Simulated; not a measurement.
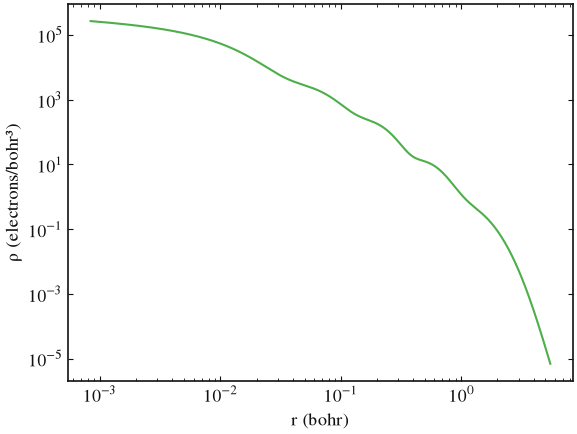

System: the Nd²⁺ ion, configuration [Xe] 4f4. All numbers are computed, not measured: scalar-relativistic Kohn-Sham, SCAN, spin-unpolarised, spherical densities, finite nucleus (the in-house radial solver).

```
Z 60
configuration [Xe] 4f4
relativity scalar-relativistic
functional scan,scan
spin unpolarised
nucleus finite rms 4.9123 fm
c 137.035999084
```

Launched within a batch that task.json describes:
```bash
python run_ks.py task.json out
```

The plot shows the electron density ρ(r) on a logarithmic scale.

What does the plot show?

The density falls from 270000 electrons/bohr³ at the inner end (r = 0.00084 bohr) to 0.001 at r = 3.58 bohr, a common measure of the size of an atom or ion. The steps in the slope mark the shells; the radial density has its minima at 0.032, 0.13 and 0.41 bohr.

Time and hardware: the run behind this took 0.16 s of wall time on one thread (processor not recorded).
